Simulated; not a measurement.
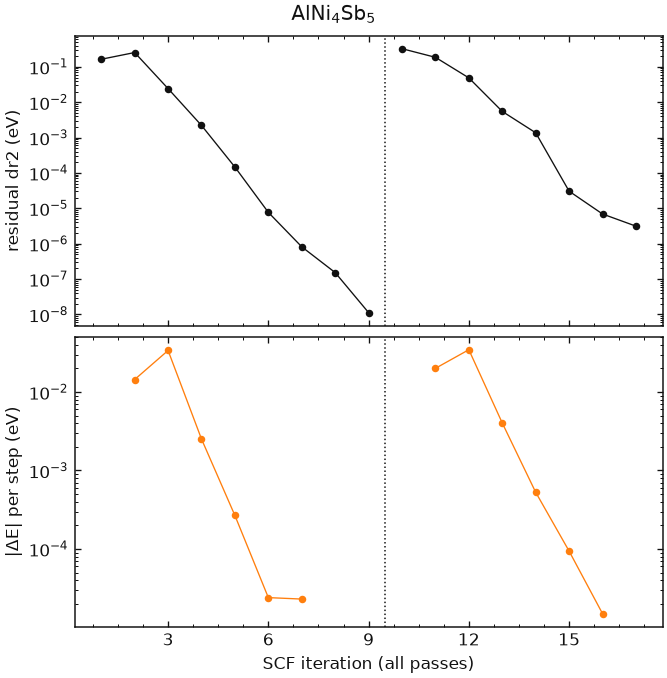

Plot: SCF iterations of a calculation: density residual dr2, step-to-step change of the Harris–Foulkes energy. AlNi4Sb5 (Pm, 10 atoms in the cell); DFT PBEsol, scalar-relativistic, plane waves, PAW; cutoff 420 eV, 10×6×6 k-mesh, Gaussian smearing of 0.1 eV, no spin polarisation. Each stretch between dotted lines is the SCF of one geometry step of a relaxation. Energy differences below 3 × 10⁻⁶ eV aren't drawn. The starting density is a sum of atomic densities corrected by a trained network.

It was still iterating, at step 17, when the time limit ended it. There are 2 passes, of 9 and 8 iterations. In pass 2, the residual is still falling at the last step (down to 3 × 10⁻⁶). The residual starts near 0.2 and ends near 3 × 10⁻⁶ eV.

Cost: the PBEsol cell relaxation behind this (10 atoms in its input) was stopped at its time limit after 3.9 min of wall time on 2 threads of Arm Neoverse V2, with a peak memory of 1.5 GiB. The host was shared with other jobs. The program was a development build.
